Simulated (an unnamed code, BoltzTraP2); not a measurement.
# Band extrema and thermoelectric coefficients of NaHF2, part 2 of 4

Wanted: the gap, valleys, effective masses and constant-relaxation-time transport of NaHF2.

unnamed code; DFT PBEsol, scalar-relativistic, plane waves, PAW.

So far. Step 2 (A first look on a coarse mesh): The cell starts near rest (0.5 GPa), and the mesh shows a gap of 6.91 eV. The relaxed cell has a = 3.479, c = 13.730 Å (conventional setting).

## 5. Bands over the whole zone

Transport needs the bands over the whole zone. They are solved at fixed density on 18×18×18 points, with empty bands.

Input file input.yaml:

```yaml
crystal:
  lattice:
    - [1.7393253701, 1.0041998042, 4.5766780747]
    - [-1.7393253701, 1.0041998042, 4.5766780747]
    - [0.0, -2.0084001077, 4.5766779652]
  atoms:
    - { symbol: Na, position: [1.0, 0.0, 0.0] }
    - { symbol: H, position: [0.5, 0.5, 0.5] }
    - { symbol: F, position: [0.4168208586, 0.4168208586, 0.4168208586] }
    - { symbol: F, position: [0.5831791414, 0.5831791414, 0.5831791414] }
kpoints:
  mp_grid: { grid: [9, 9, 9] }
  band_path:
    path:
      - [[0.0, 0.0, 0.0], [0.5, 0.5, 0.5], [0.80123752, 0.19876248, 0.5]]
      - [[0.5, -0.19876248, 0.19876248], [0.5, 0.0, 0.0], [0.0, 0.0, 0.0], [0.34938124, -0.34938124, 0.0]]
      - [[0.65061876, 0.0, 0.34938124], [0.5, 0.0, 0.5], [0.0, 0.0, 0.0]]
    npoints: 8
hamiltonian:
  xc: pbesol
scf:
  occupations: { method: gaussian, width: 0.01 }
  n_extra_bands: 10
output:
  eigenvalues: true
  boltztrap: { nscf_kmesh: [18, 18, 18] }
checkpoint:
  read: start.run
  write: ck
  compress: false
  write_wavefunctions: false
  write_every: 100000
```

Run with:

```
dft run input.yaml --threads 2 --pin off --max-ram 5120MiB --backend cpu --events-out ev --progress --plain --runs-dir out
```

Numbers of over 12 decimals in the logs are rounded to 6 here.

What it wrote:

```text
Warning: checkpoint.read: basis.xc_grid differs: saved 2, current 1 (points along each axis for each point of the dense box; where the key is left out runs that use forces, runs that use the stress, dielectric runs by a finite field, finite-displacement phonons, runs of phonons.displacement_patterns under a GGA or a meta-GGA, phonons by method: dfpt, dielectric runs by the response, runs on support functions, runs on [...]
[...]
Crystal: 4 atoms, lattice volume = 47.963 Å³
Basis set: ecut = 420 eV, 957 PW (Γ), FFT grids on a1−a3, a2−a3, a3
Bands: 22, of which v1, the nominal top of the filled ones, is band 12 counted from 1 (11 counted from 0)
Symmetry: 12 space group operations
[...]
k-points: 85 of 729
[...]
SCF iter   1: F=—  HF=-3095.907174 eV  |F-HF|=—  |Δ(HF+E_count)|=         —  Δρ=2.77e-6  dr2=1.23e-9  ethr=5.62e-8  ⟨swp⟩=3.3  Hψ=13426  notcnv=0
eigensolver tolerance schedule: the retry pair's looser diagonalisation over-reported the residual by 10934.95 of it (diagonalisation noise at 0.25 of the residual, at the tolerance the schedule requests for it); recorded, not acted on — ethr = c·dr2/N_el stays at c = 1.0e-1
[...]
SCF iter   2: F=-3095.907174 eV  HF=-3095.907174 eV  |F-HF|=9.20e-10  |Δ(HF+E_count)|=   4.35e-8  Δρ=1.46e-6  dr2=2.92e-10  ethr=5.14e-12  ⟨swp⟩=4.0  Hψ=5164  notcnv=0
SCF 1 converged in 2 iterations: F = -3095.907174 eV  dr2 = 2.92e-10
[...]
NSCF: frozen V_eff on 59 k-points
[...]
SCF converged after 2 iterations
Free energy (F): -3095.907174 eV
[...]
Internal energy: -3095.907174 eV  (E = F + TS)
E sigma→0 (E₀):  -3095.907174 eV
Fermi energy:    1.673732 eV
[...]
--- Band table (eV; the first three rows and the last of 85) ---
  k-point 0: bands = [... 8 lower, -2.2740, -2.0132, -2.0132, -1.9373, 5.1273, 11.4432, 12.6866, 15.6686, ... 6 higher]
  k-point 1: bands = [... 8 lower, -2.2928, -2.0964, -2.0238, -1.9070, 5.4584, 11.5328, 12.8267, 15.4679, ... 6 higher]
  k-point 2: bands = [... 8 lower, -2.3406, -2.2032, -2.0509, -1.9348, 6.3383, 11.7166, 13.2142, 14.0302, ... 6 higher]
  k-point 84: bands = [... 8 lower, -2.5672, -2.5034, -1.8368, -1.7933, 7.1173, 8.2845, 14.2976, 15.7409, ... 6 higher]
```

Wall time 16 s (2 threads of Arm Neoverse N1, shared host); peak memory 0.49 GiB.

Numbers from this step:

| Item | Value |
| --- | --- |
| free energy | -3095.9072 eV |

The electronic bands at the labelled points (eV, zero at the Fermi level of the run; v1 is the highest filled band, c1 the lowest empty one):

```
     point     v4     v3     v2     v1    c1    c2
         Γ  -3.95  -3.69  -3.69  -3.61  3.45  9.77
         T  -4.17  -4.17  -3.45  -3.45  5.22  6.35
        H2  -4.57  -4.31  -3.76  -3.75  8.89  9.20
jump to H0  -4.57  -4.31  -3.76  -3.75  8.89  9.20
         L  -4.11  -3.96  -3.80  -3.78  7.59  8.32
         Γ  -3.95  -3.69  -3.69  -3.61  3.45  9.77
        S0  -4.63  -4.06  -4.00  -3.67  9.00  9.01
jump to S2  -4.63  -4.06  -4.00  -3.67  9.00  9.01
         F  -4.30  -4.26  -3.98  -3.56  8.48  8.67
         Γ  -3.95  -3.69  -3.69  -3.61  3.45  9.77
```

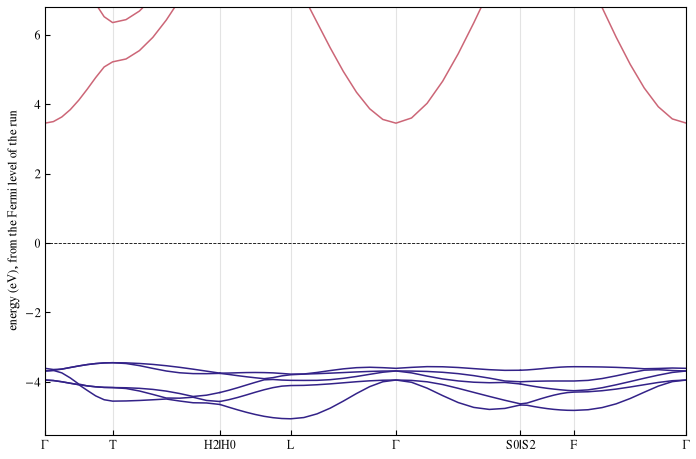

Electronic bands along the path; lines of filled and empty bands in two colours.

The path shows an indirect gap of 6.90 eV (valence top at T, conduction bottom at Γ). The least direct gap is 7.07 eV.

## 6. Locating the extrema

An extremum need not lie on a mesh point. Small steps around each candidate give slope and curvature, and a Newton step moves towards the true extremum.

input.yaml, the sections that differ from step 5:

```yaml
kpoints:
  mp_grid: { grid: [9, 9, 9] }
output:
  eigenvalues: true
  eigenstates:
    kpoints:
      - [0.0, 0.111111111, -0.111111111]
      - [0.016419022, 0.094692089, -0.111111111]
      - [0.009479525, 0.120590636, -0.130070167]
      - [0.04320329, 0.154314402, -0.067907822]
      - [0.018313039, 0.106204146, -0.124517188]
      - [0.004906965, 0.092798072, -0.097705034]
      - [0.042159342, 0.130050449, -0.080561772]
      - [-0.018939338, 0.06895177, -0.14166045]
      - [0.037252376, 0.148363487, -0.093967849]
      - [-0.023846303, 0.087264808, -0.155066527]
      - [-0.016419022, 0.127530133, -0.111111111]
      - [-0.009479525, 0.101631586, -0.092152056]
      - [-0.04320329, 0.067907821, -0.1543144]
      - [-0.018313039, 0.116018076, -0.097705034]
      - [-0.004906965, 0.12942415, -0.124517188]
      - [-0.042159342, 0.092171773, -0.14166045]
      - [0.018939338, 0.153270453, -0.080561772]
      - [-0.037252376, 0.073858735, -0.128254373]
      - [0.023846303, 0.134957414, -0.067155696]
# crystal, hamiltonian, scf, checkpoint: as in step 5
```

What it wrote:

```text
[...]
Crystal: 4 atoms, lattice volume = 47.963 Å³
Basis set: ecut = 420 eV, 957 PW (Γ), FFT grids on a1−a3, a2−a3, a3
Bands: 22, of which v1, the nominal top of the filled ones, is band 12 counted from 1 (11 counted from 0)
Symmetry: 12 space group operations
[...]
k-points: 85 of 729
[...]
SCF iter   2: F=-3095.907174 eV  HF=-3095.907174 eV  |F-HF|=9.20e-10  |Δ(HF+E_count)|=   4.35e-8  Δρ=1.46e-6  dr2=2.92e-10  ethr=5.14e-12  ⟨swp⟩=4.0  Hψ=5164  notcnv=0
SCF 1 converged in 2 iterations: F = -3095.907174 eV  dr2 = 2.92e-10
[...]
SCF converged after 2 iterations
Free energy (F): -3095.907174 eV
[...]
Internal energy: -3095.907174 eV  (E = F + TS)
E sigma→0 (E₀):  -3095.907174 eV
Fermi energy:    1.673732 eV
[...]
--- Band table (eV; the first three rows and the last of 85) ---
  k-point 0: bands = [... 8 lower, -2.2740, -2.0132, -2.0132, -1.9373, 5.1273, 11.4432, 12.6866, 15.6686, ... 6 higher]
  k-point 1: bands = [... 8 lower, -2.2928, -2.0964, -2.0238, -1.9070, 5.4584, 11.5328, 12.8267, 15.4679, ... 6 higher]
  k-point 2: bands = [... 8 lower, -2.3406, -2.2032, -2.0509, -1.9348, 6.3383, 11.7166, 13.2142, 14.0302, ... 6 higher]
  k-point 84: bands = [... 8 lower, -2.5672, -2.5034, -1.8368, -1.7933, 7.1173, 8.2845, 14.2976, 15.7409, ... 6 higher]
```

Run time: 2.9 s. Hardware: 2 threads; peak memory 0.33 GiB; 5.5 s of CPU time.

## 7. Locating the extrema

input.yaml, the sections that differ from step 6:

```yaml
output:
  eigenvalues: true
  eigenstates:
    kpoints:
      - [0.0, 0.103212812, -0.103212812]
      - [0.005473007, 0.097739805, -0.103212812]
      - [0.003159842, 0.106372654, -0.109532497]
      - [0.014401097, 0.117613909, -0.088811716]
      - [0.006104346, 0.101577157, -0.107681505]
      - [0.001635655, 0.097108466, -0.09874412]
      - [0.014053114, 0.109525925, -0.093029699]
      - [-0.006313113, 0.089159698, -0.113395925]
      - [0.012417459, 0.115630271, -0.097498392]
      - [-0.007948768, 0.095264045, -0.117864618]
      - [-0.005473007, 0.10868582, -0.103212812]
      - [-0.003159842, 0.100052971, -0.096893127]
      - [-0.014401097, 0.088811716, -0.117613909]
      - [-0.006104346, 0.104848467, -0.09874412]
      - [-0.001635655, 0.109317159, -0.107681505]
      - [-0.014053114, 0.0968997, -0.113395925]
      - [0.006313113, 0.117265926, -0.093029699]
      - [-0.012417459, 0.090795354, -0.108927233]
      - [0.007948768, 0.11116158, -0.088561007]
# crystal, kpoints, hamiltonian, scf, checkpoint: as in step 6
```

What it wrote:

```text
[...]
Crystal: 4 atoms, lattice volume = 47.963 Å³
Basis set: ecut = 420 eV, 957 PW (Γ), FFT grids on a1−a3, a2−a3, a3
Bands: 22, of which v1, the nominal top of the filled ones, is band 12 counted from 1 (11 counted from 0)
Symmetry: 12 space group operations
[...]
k-points: 85 of 729
[...]
--- Band table (eV; the first three rows and the last of 85) ---
  k-point 0: bands = [... 8 lower, -2.2740, -2.0132, -2.0132, -1.9373, 5.1273, 11.4432, 12.6866, 15.6686, ... 6 higher]
  k-point 1: bands = [... 8 lower, -2.2928, -2.0964, -2.0238, -1.9070, 5.4584, 11.5328, 12.8267, 15.4679, ... 6 higher]
  k-point 2: bands = [... 8 lower, -2.3406, -2.2032, -2.0509, -1.9348, 6.3383, 11.7166, 13.2142, 14.0302, ... 6 higher]
  k-point 84: bands = [... 8 lower, -2.5672, -2.5034, -1.8368, -1.7933, 7.1173, 8.2845, 14.2976, 15.7409, ... 6 higher]
[key lines of the parts left out:]
SCF converged after 2 iterations
Free energy (F): -3095.907174 eV
Fermi energy:    1.673732 eV
```

The job ended after 2.9 s (2 threads; peak memory 0.33 GiB; 5.4 s of CPU time).

## 8. Curvature at the band edges

Central differences along 13 directions give the curvature at each extremum. Two step lengths are used, which the caption names.

input.yaml, the sections that differ from step 7:

```yaml
output:
  eigenvalues: true
  eigenstates:
    kpoints:
      - [0.0, 0.0, 0.0]
      - [0.002214578, -0.002214578, 0.0]
      - [0.001278587, 0.001278587, -0.002557174]
      - [0.005827208, 0.005827208, 0.005827207]
      - [0.00247004, -0.000661846, -0.001808195]
      - [0.000661846, -0.00247004, 0.001808195]
      - [0.005686401, 0.002554515, 0.004120458]
      - [-0.002554515, -0.005686401, -0.004120458]
      [... 151 more points cut here ...]
# crystal, kpoints, hamiltonian, scf, checkpoint: as in step 7
```

What it wrote:

```text
[...]
Crystal: 4 atoms, lattice volume = 47.963 Å³
Basis set: ecut = 420 eV, 957 PW (Γ), FFT grids on a1−a3, a2−a3, a3
Bands: 22, of which v1, the nominal top of the filled ones, is band 12 counted from 1 (11 counted from 0)
Symmetry: 12 space group operations
[...]
k-points: 85 of 729
[...]
SCF iter   2: F=-3095.907174 eV  HF=-3095.907174 eV  |F-HF|=9.20e-10  |Δ(HF+E_count)|=   4.35e-8  Δρ=1.46e-6  dr2=2.92e-10  ethr=5.14e-12  ⟨swp⟩=4.0  Hψ=5164  notcnv=0
SCF 1 converged in 2 iterations: F = -3095.907174 eV  dr2 = 2.92e-10
[...]
SCF converged after 2 iterations
Free energy (F): -3095.907174 eV
[...]
Internal energy: -3095.907174 eV  (E = F + TS)
E sigma→0 (E₀):  -3095.907174 eV
Fermi energy:    1.673732 eV
[...]
--- Band table (eV; the first three rows and the last of 85) ---
  k-point 0: bands = [... 8 lower, -2.2740, -2.0132, -2.0132, -1.9373, 5.1273, 11.4432, 12.6866, 15.6686, ... 6 higher]
  k-point 1: bands = [... 8 lower, -2.2928, -2.0964, -2.0238, -1.9070, 5.4584, 11.5328, 12.8267, 15.4679, ... 6 higher]
  k-point 2: bands = [... 8 lower, -2.3406, -2.2032, -2.0509, -1.9348, 6.3383, 11.7166, 13.2142, 14.0302, ... 6 higher]
  k-point 84: bands = [... 8 lower, -2.5672, -2.5034, -1.8368, -1.7933, 7.1173, 8.2845, 14.2976, 15.7409, ... 6 higher]
```

It took 5.9 s on 2 threads; peak memory 0.33 GiB.

Numbers from this step:

```
gap                             : 6.902 eV
least direct gap at the extrema : 7.065 eV
```

Principal masses from central differences at 0.008 and 0.03 1/Å; none where several bands meet, where no mass tensor could be fitted or where the gap at the point is too small for a parabola. Band extrema:

```
      band       point    k1      k2       k3  valleys in the zone  degeneracy  E - E_VBM (eV)  direct gap there (eV)  m1 (m_e)  m2 (m_e)  m3 (m_e)  DOS mass of one valley (m_e)  conductivity mass (m_e)  non-parabolicity (1/eV)
conduction           Γ     0       0        0                    1           1           6.902                  7.065     0.607     0.627     0.627                         0.621                    0.621                        -
   valence           T  -0.5    -0.5     -0.5                    1           2               0                  8.669         -         -         -                             -                        -                        -
   valence  Γ-S_0 0.30     0  0.1037  -0.1037                    6           1         -0.1122                  7.802     0.984       6.5      20.9                          5.11                     2.46                        -
```

Cartesian directions of the cell. Directional masses, by row:

```
      band       point  branch from the edge  offset from the edge (eV)  m along 100 (m_e)  m along 010 (m_e)  m along 001 (m_e)  m along 110 (m_e)  m along 101 (m_e)  m along 011 (m_e)  m along 111 (m_e)
conduction           Γ                     1                          0              0.627              0.627              0.606              0.627              0.618              0.617              0.621
   valence           T                     1                          0               14.5               26.7               4.32               15.3               8.19               4.89               13.2
   valence           T                     2                          0               3.37               3.37               4.32               3.35               3.83               4.78               3.32
   valence  Γ-S_0 0.30                     1                          0               13.1               7.81              0.981               18.8               1.91               1.79               2.82
```

Band alignment, in eV, zero at the valence-band maximum:

```
                    energy (eV)
      conduction Γ         6.90
         valence T         0.00
         valence T         0.00
valence Γ-S_0 0.30        -0.11
```

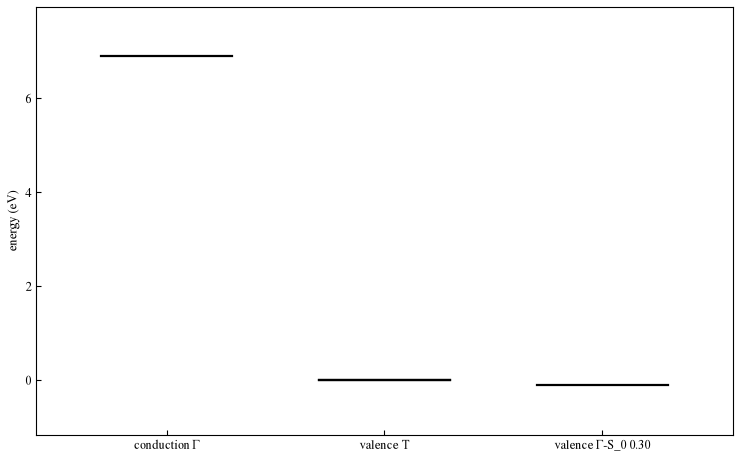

Band alignment.

The refined gap is 6.902 eV, 5 meV under the value on the ground-state mesh, which misses an extremum.

[end of part 2 of 4]

[Launcher and loader lines and one remark on files are left out of these logs.]

[Logs are printed without paths, hosts, clocks, repeated set-up lines and the standing remarks that a program may print on its own settings, such as how far it seeks lower states.]

[Hosts, paths, dates, database ids (printed as entryN), source tags and the programs' standing remarks are cut or masked in the printed files.]
